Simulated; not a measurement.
# Sn²⁺ in [Kr] 4d10 5s2: an all-electron calculation

Wanted: eigenvalues, radial structure and energy terms of the tin ion Sn2+.

The numbers are computed with a radial shooting solver on a logarithmic mesh, Libxc functionals (scalar-relativistic Kohn-Sham, AM05, spin-unpolarised, spherical densities, finite nucleus), except any that are marked as measured or tabulated.

**1. What is computed**

- element: tin (Z = 50)
- charge: +2
- electrons: 48
- configuration: [Kr] 4d10 5s2
- nuclear rms radius: 4.6519 fm

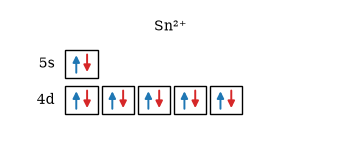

The shells outside the core, filled by Hund's rule for the drawing.

**2. The calculation**

Input:

```text
Z 50
configuration [Kr] 4d10 5s2 5p0 6s0 4f0 5d0
relativity scalar-relativistic
functional am05,am05
spin unpolarised
nucleus finite rms 4.6519 fm
c 137.035999084
```

What does the calculation give?

The runs gave:

```
                        quantity                value
                    total energy  -6171.17385 hartree
exchange-correlation share of it               2.58 %
                            −T/E               1.0438
          highest occupied level       5s, -26.122 eV
    most extended occupied level  5s, <r> = 2.21 bohr
 radius at density 0.001 e/bohr³            3.68 bohr
    maxima of the radial density                    4
         ionisation energy, NIST     30.506 (exp.) eV
```

**Reading.** The radial density shows 4 maxima for 5 occupied principal shells; where shells overlap, one shows as a shoulder or not at all. Relativity lifts −T/E to 1.044. The top level binds by 26.122 eV, 86 % of the NIST ionisation energy of 30.506 eV; the potential of a semilocal functional falls off too fast, so its top eigenvalue is too shallow. 

**Sources of the measured values.**

NIST reports: ionisation energy of Sn²⁺ 30.506 eV.

The run behind this took 0.13 s of wall time on one thread (processor not recorded).
